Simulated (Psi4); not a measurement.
**r2SCAN/def2-TZVP (core potential) run of IBr (iodine monobromide)**

Aim: the vertical singlet–triplet gap of IBr (iodine monobromide) at r2SCAN/def2-TZVP (core potential), from 2 runs. 

The results are computed with Psi4 1.11.

29 further runs of the same task are left out: 28 that didn't finish, 1 set aside as unsound or not needed.

**The experiment to reproduce.**

NIST CCCBDB quotes, for the gas: dipole moment 0.74 D.

How close the calculation comes is told below.

## (1) The structure to begin with

IBr has 2 atoms, charge 0, and is taken as a singlet. As SMILES, `BrI`. Geometry: relaxed at PBE0-D4/def2-TZVP.

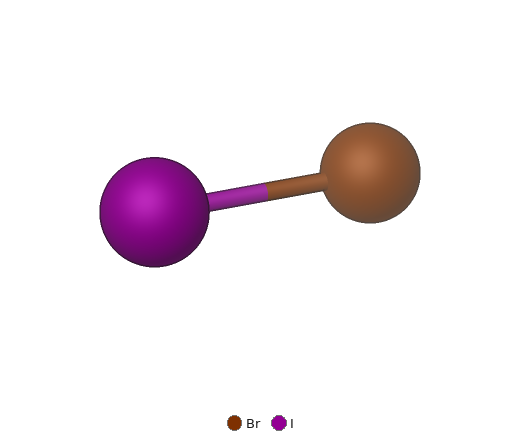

The structure, seen from a chosen angle (bromine brown, iodine purple).

## (2) The energy at r2SCAN/def2-TZVP (core potential)

input.in

```
memory 2200 mb

molecule geom {
  0 1
  Br     0.000000     0.000000    -0.002890
  I      0.000000     0.000000     2.460860
  units angstrom
  symmetry c1
  no_reorient
  no_com
}

set {
  puream               true
  e_convergence        1e-09
  d_convergence        1e-08
  scf_type             pk
  dft_radial_points    99
  dft_spherical_points 590
}

e, wfn = energy("r2scan/def2-TZVP", return_wfn=True)
```

Started as:

```
$ psi4 -i input.in -o input.out -n 1
```

input.out:

```text
[...]
    !!!  WARNING: ECP capability is in beta. Please check occupations closely.  !!!
[...]
  Running in c1 symmetry.
[...]
  Nuclear repulsion =  187.937111856418085
[...]
  Multiplicity = 1
[...]
  Nalpha       = 30
  Nbeta        = 30
[...]
    Number of basis functions: 98
[...]
   @RKS iter   1: -2871.46883291377480   -3.19787e+00   1.69561e-02 DIIS/ADIIS
[...]
   @RKS iter  11: -2871.96851620963844   -1.04592e-11   1.68951e-09 DIIS
[...]
    Orbital Energies [Eh]
    ---------------------
    Doubly Occupied:
       1A   -482.253291     2A    -62.327700     3A    -56.110122
       4A    -56.105490     5A    -56.105490     6A     -8.660716
       7A     -6.821979     8A     -6.469627     9A     -6.453668
      10A     -6.453668    11A     -4.847778    12A     -4.828837
      13A     -4.828837    14A     -2.566247    15A     -2.562197
      16A     -2.562197    17A     -2.550594    18A     -2.550593
      19A     -1.897776    20A     -1.892184    21A     -1.892184
      22A     -1.877006    23A     -1.877006    24A     -0.778938
      25A     -0.657961    26A     -0.389967    27A     -0.322627
      28A     -0.322627    29A     -0.248381    30A     -0.248381
[...]
  @RKS Final Energy: -2871.96851620963844
   => Energetics <=
    Nuclear Repulsion Energy =            187.9371118564180847
    One-Electron Energy =               -4474.6592322540100213
    Two-Electron Energy =                1528.4093569843471414
    DFT Exchange-Correlation Energy =    -113.6557527963930738
    Empirical Dispersion Energy =           0.0000000000000000
    VV10 Nonlocal Energy =                  0.0000000000000000
    Total Energy =                      -2871.9685162096384374
[...]
 Multipole Moments:
 ------------------------------------------------------------------------------------
     Multipole            Electronic (a.u.)      Nuclear  (a.u.)        Total (a.u.)
 ------------------------------------------------------------------------------------
 L = 1.  Multiply by 2.5417464519 to convert [e a0] to [Debye]
 Dipole X            :          0.0000000            0.0000000            0.0000000
 Dipole Y            :         -0.0000000            0.0000000           -0.0000000
 Dipole Z            :       -115.7978481          116.0676400            0.2697920
 Magnitude           :                                                    0.2697920
[...]
```

It took 14 s on 1 thread of Intel Xeon Platinum 8259CL at 2.50GHz (Skylake/Cascade Lake), shared host; peak memory 1 GiB.

## (3) The triplet: energy and forces at U-r2SCAN/def2-TZVP (core potential)

input.inp

```
memory 2200 mb

molecule mol {
  0 3
  Br     0.00000000     0.00000000    -0.00546131
  I      0.00000000     0.00000000     4.65035143
  units au
  symmetry c1
}

set {
  reference            uks
  puream               true
  e_convergence        1e-09
  d_convergence        1e-08
  scf_type             pk
  dft_radial_points    99
  dft_spherical_points 590
  maxiter              100
}

energy_value, wavefunction = gradient('r2scan/def2-TZVP', return_wfn=True)
oeprop(wavefunction, 'LOWDIN_CHARGES', 'MAYER_INDICES', 'MULLIKEN_CHARGES', title='R2SCAN')
print_variables()
```

Started as:

```
$ psi4 -i input.inp -o input.out -n 1
```

input.out, cut to the lines that bear on the results:

```text
[...]
  Running in c1 symmetry.
[...]
  Nuclear repulsion =  187.937111920871672
[...]
  Multiplicity = 3
[...]
  Nalpha       = 31
  Nbeta        = 29
[...]
    Number of basis functions: 98
[...]
   @UKS iter   1: -2871.32177578644769   -3.05119e+00   1.70921e-02 ADIIS/DIIS
[...]
   @UKS iter  14: -2871.90015860408221   -5.00222e-12   8.03955e-09 DIIS
[...]
   @S^2 Observed:                2.006370519E+00
[...]
  @UKS Final Energy: -2871.90015860408221
   => Energetics <=
    Nuclear Repulsion Energy =            187.9371119208716721
    One-Electron Energy =               -4474.9055685797466140
    Two-Electron Energy =                1528.7463462720543248
    DFT Exchange-Correlation Energy =    -113.6780482172618889
    Empirical Dispersion Energy =           0.0000000000000000
    VV10 Nonlocal Energy =                  0.0000000000000000
    Total Energy =                      -2871.9001586040822076
[...]
 Multipole Moments:
 ------------------------------------------------------------------------------------
     Multipole            Electronic (a.u.)      Nuclear  (a.u.)        Total (a.u.)
 ------------------------------------------------------------------------------------
 L = 1.  Multiply by 2.5417464519 to convert [e a0] to [Debye]
 Dipole X            :          0.0000010            0.0000000            0.0000010
 Dipole Y            :          0.0000001            0.0000000            0.0000001
 Dipole Z            :         56.1846717          -55.8431594            0.3415123
 Magnitude           :                                                    0.3415123
[...]
  -Total Gradient:
     Atom            X                  Y                   Z
    ------   -----------------  -----------------  -----------------
       1       -0.000000000533    -0.000000000051     0.076869698005
       2        0.000000000182     0.000000000019    -0.076863523206
[...]
  Mulliken Charges: (a.u.)
   Center  Symbol    Alpha    Beta     Spin     Total
       1    BR    17.96031 17.17283  0.78748 -0.13314
       2     I    13.03969 11.82717  1.21252  0.13314
   Total alpha = 31.00000, Total beta = 29.00000, Total charge = -0.00000
  Lowdin Charges: (a.u.)
   Center  Symbol    Alpha    Beta     Spin     Total
       1    BR    17.94302 17.14342  0.79960 -0.08644
       2     I    13.05698 11.85658  1.20040  0.08644
  Total alpha = 31.00000, Total beta = 29.00000, Total charge = -0.00000
[...]
```

It took 38 s on 1 thread of Intel Xeon Platinum 8259CL at 2.50GHz (Skylake/Cascade Lake), shared host; peak memory 1 GiB.

## (4) Summary of results

At r2SCAN/def2-TZVP (core potential):

```
                                        quantity           value
                           singlet: total energy  -2871.96852 Eh
                          singlet: dipole moment          0.69 D
                            singlet: HOMO energy        -6.76 eV
                            singlet: LUMO energy        -4.35 eV
                          singlet: HOMO–LUMO gap         2.41 eV
                           triplet: total energy  -2871.90016 Eh
                          triplet: dipole moment          0.87 D
     triplet: HOMO energy (highest over α and β)        -4.90 eV
                                   triplet: ⟨S²⟩           2.006
               triplet: largest force on an atom      3.953 eV/Å
vertical energy of the triplet above the singlet        1.860 eV
```

What this shows: At this shape the triplet lies 1.86 eV (179 kJ/mol) above the singlet. At r2SCAN/def2-TZVP: The measured dipole moment is 0.74 D (NIST CCCBDB); the computed value is 0.05 D (7 %) too low.
